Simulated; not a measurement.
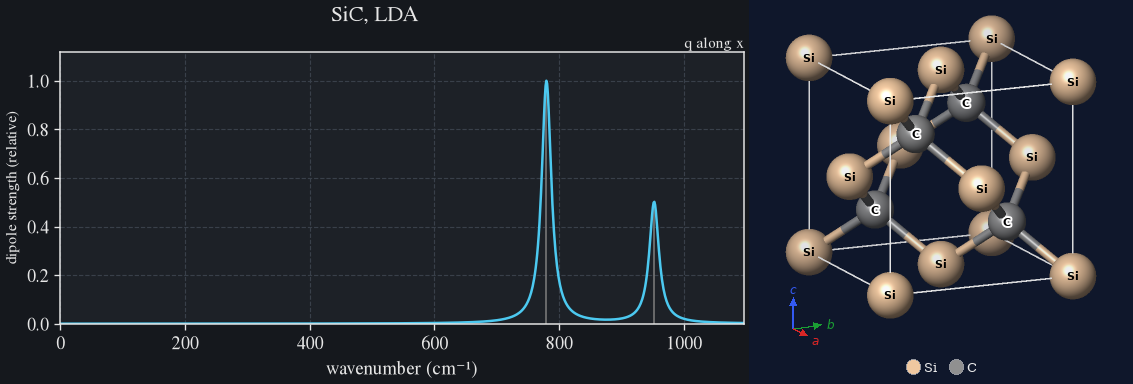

Figure. Polar optical modes, transverse and longitudinal, approaching the zone centre along x for SiC, space group F-43m (No. 216). Lines are broadened by Lorentzians of 19 cm⁻¹ full width; the spectrum is scaled to its strongest line. The conventional cell is drawn beside the plot.

The transverse (TO, twofold) lines lie at 779.7 and the longitudinal (LO) ones at 952.4 cm⁻¹, the same along x, y and z by the cubic symmetry.

Calculation: optical phonons of an insulator on the approach to the zone centre along x, y and z with the field of polar modes, imaginary frequencies are negative, field response on a mesh refined by the program; plane waves with PAW datasets. Level: LDA, no spin polarisation.

wave cutoff 420 eV; k mesh 12×12×12; occupations fixed; volume relative to the relaxed cell 1.02.

Starting cell:
```yaml
crystal:
  lattice:
    - [0.00000, 2.17882, 2.17882]
    - [2.17882, 0.00000, 2.17882]
    - [2.17882, 2.17882, 0.00000]
  atoms:
    - { symbol: Si, position: [0.00000, 0.00000, 0.00000] }
    - { symbol: C, position: [0.75000, 0.75000, 0.75000] }
```

Input of the run:
```
crystal:
  lattice:
    - [0.0, 2.1788245515, 2.1788245515]
    - [2.1788245515, 0.0, 2.1788245515]
    - [2.1788245515, 2.1788245515, 0.0]
  atoms:
    - { symbol: Si, position: [0.0, 0.0, 0.0] }
    - { symbol: C, position: [0.75, 0.75, 0.75] }
basis:
  ecutwfc: 420
kpoints:
  mp_grid: { grid: [12, 12, 12] }
hamiltonian:
  xc: lda
scf:
  occupations: { method: fixed }
output:
  eigenvalues: true
phonons:
  method: dfpt
  dielectric: true
  rigid_motions: translations
  eigenvectors: true
```

Command:
```bash
dft run input.yaml --threads 1 --pin off --max-ram 3072MiB --backend cpu --events-out ev --progress --plain --runs-dir out
```

Timing: the LDA phonon run behind this took 78 s of wall time on one thread of Intel Xeon at 2.5 GHz (Skylake/Cascade Lake), with a peak memory of 0.55 GiB. The host was shared, so the time is rough. The program was a development build.
